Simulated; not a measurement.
Geometry relaxation, with input and output: HF

System: HF.
Method: RKS PBE0-D4/def2-TZVP.

Figures and captions count atoms from 1; the log counts them from 0 in places.

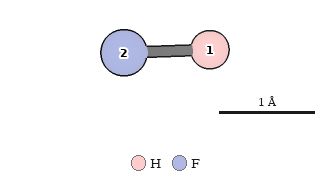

**Figure 1.** The structure as given in the input (ball-and-stick view, seen at a tilt; atoms are numbered from 1 in the order of the input).

Input
```yaml
crystal:
  periodic: [false, false, false]
  atoms:
    - {symbol: H, position_ang: [1.568272, -1.281662, 1.250987]}
    - {symbol: F, position_ang: [2.377807, -0.901940, 1.500820]}
basis:
  gaussian: {orbitals: def2-TZVP}
hamiltonian: {xc: pbe0, dispersion: d4}
relax: {f_tol: 0.005, max_steps: 200}
```

Run on 8 threads of Intel Xeon, 31 GiB of memory available, shared host.

Launched with:
```bash
dft run in.yaml --threads 8 --pin off --events-out ev --progress --plain --max-ram 19148MiB
```

Log
```
Functional definition: PBE0
  name "PBE0"
  cite "Adamo & Barone, J. Chem. Phys. 110, 6158 (1999) doi:10.1063/1.478522"
  cite "Perdew, Burke & Ernzerhof, Phys. Rev. Lett. 77, 3865 (1996) doi:10.1103/PhysRevLett.77.3865"
  parent pbe
  parameter a = 0.25
  parameter kappa = 0.804
  parameter beta = 0.06672455060314922
  exchange = (1 - a)*pbe_x(kappa = kappa, mu = beta*pi^2/3) + a*exact_x
  correlation = pbe_c(beta = beta)
200 factors; their error is unknown
mean field evaluation 1: about -2730.4197 eV, gradient 3.2e1 eV
mean field evaluation 2: about -2729.1343 eV, gradient 4.6e1 eV
mean field evaluation 4: about -2731.7869 eV, gradient 1.3e-1 eV
mean field evaluation 8: about -2731.7996 eV, gradient 1.2e-2 eV
mean field -2731.79961788 eV, -100.3917842769 hartree, gradient 6.9e-6 eV, S^2 0.000000; 0 other end points of the search recorded, 0 dependent functions left out
the calculation of the forces begins
reference -2731.79962644 eV, -100.3917845915 hartree; 5, 5 occupied and 32, 32 virtual orbitals, 200 factors
relax step   1: F+E_penalty+E_count = -2731.80113392 eV  Δ(F+E_penalty+E_count) = +0.000e0 eV  max|allowed force component| = 4.294e-1 eV/Å  Δτ_max = 0.0000 Å  (21 SCF iters, accepted)
these checks for a lower state are left out or cut short: starts, cluster_reference, orbital_swaps, neighbouring_geometries, increment
200 factors; their error is unknown
mean field evaluation 16: about -2731.7889 eV, gradient 5.1e-4 eV
mean field -2731.80161111 eV, -100.3918575266 hartree, gradient 2.5e-5 eV, S^2 0.000000; 0 other end points of the search recorded, 0 dependent functions left out
the calculation of the forces begins
reference -2731.80161957 eV, -100.3918578376 hartree; 5, 5 occupied and 32, 32 virtual orbitals, 200 factors
relax step   2: F+E_penalty+E_count = -2731.80312496 eV  Δ(F+E_penalty+E_count) = -1.991e-3 eV  max|allowed force component| = 8.991e-2 eV/Å  Δτ_max = 0.0033 Å  (25 SCF iters, accepted)
these checks for a lower state are left out or cut short: starts, cluster_reference, orbital_swaps, neighbouring_geometries, increment
200 factors; their error is unknown
mean field -2731.80169994 eV, -100.3918607910 hartree, gradient 2.5e-5 eV, S^2 0.000000; 0 other end points of the search recorded, 0 dependent functions left out
the calculation of the forces begins
reference -2731.80170837 eV, -100.3918611011 hartree; 5, 5 occupied and 32, 32 virtual orbitals, 200 factors
relax step   3: F+E_penalty+E_count = -2731.80321322 eV  Δ(F+E_penalty+E_count) = -8.826e-5 eV  max|allowed force component| = 1.968e-3 eV/Å  Δτ_max = 0.0009 Å  (25 SCF iters, accepted)
200 factors; their error is unknown
mean field evaluation 32: about -2731.7890 eV, gradient 2.0e-5 eV
```

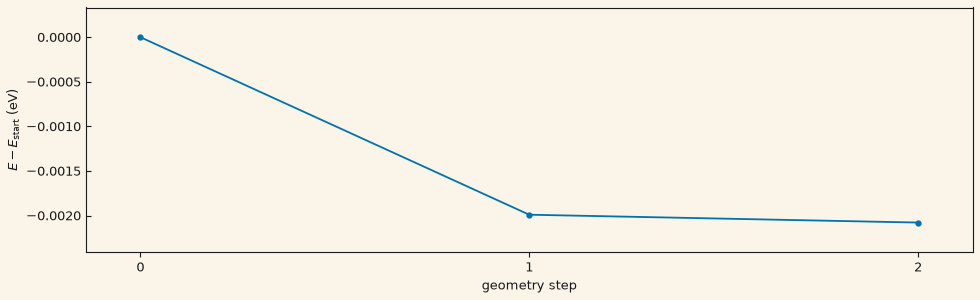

**Figure 2.** Progress of the relaxation, step by step (the first geometry is step 0 here and step 1 in the log). The largest moves after the best rigid fit, 0.004 Å, are those of H1 and F2. Largest moves by element: H 0.004 Å, F 0.004 Å. Among the contacts that change: H1–F2 0.928 → 0.920 Å. Over 2 geometry steps the energy falls by 0.002 eV. The largest force component goes from 0.43 to 0.002 eV/Å. (Atoms are counted from 1 in the order of the input.)

```
mean field -2731.80169994 eV, -100.3918607910 hartree, gradient 2.5e-5 eV, S^2 0.000000; 1 other end points of the search recorded, 0 dependent functions left out
the calculation of the forces begins
reference -2731.80170837 eV, -100.3918611011 hartree; 5, 5 occupied and 32, 32 virtual orbitals, 200 factors
Total energy: -2731.80322166 eV, -100.3919167131 hartree
Atom 0 at     1.571933    -1.279945     1.252117 Å, force    -0.001968    -0.000923    -0.000607 eV/Å
Atom 1 at     2.374146    -0.903657     1.499690 Å, force     0.001968     0.000923     0.000607 eV/Å
Dipole moment:    -0.349490    -0.163932    -0.107857 e Å
```

Trajectory as extended XYZ (Å, eV, eV/Å), 3 frames, from step=1 to step=3
```
2
Properties=species:S:1:pos:R:3:forces:R:3 step=1 energy=-2731.80113
H     1.5683   -1.2817    1.2510    0.4294   0.2014   0.1325
F     2.3778   -0.9019    1.5008   -0.4294  -0.2014  -0.1325
2
Properties=species:S:1:pos:R:3:forces:R:3 step=2 energy=-2731.80312
H     1.5712   -1.2803    1.2519    0.0899   0.0422   0.0277
F     2.3749   -0.9033    1.4999   -0.0899  -0.0422  -0.0277
2
Properties=species:S:1:pos:R:3:forces:R:3 step=3 energy=-2731.80321
H     1.5719   -1.2799    1.2521   -0.0020  -0.0009  -0.0006
F     2.3741   -0.9037    1.4997    0.0020   0.0009   0.0006
```

Results in brief

```tsv
quantity	value
outcome	converged
total energy	−2731.8032 eV
mean-field energy	−2731.8017 eV
dispersion energy	−0.0015 eV
SCF solution under orbital rotations	stable
largest force (length of the vector) at the end	0.002 eV/Å
dipole moment	1.93 D
peak memory	0.64 GiB
```

Cost: the PBE0-D4/def2-TZVP relaxation behind this (2 atoms in its input) needed 0.2 s of wall time on 8 threads of Intel Xeon 6975P-C. The machine was shared with other jobs. The program was a development build.
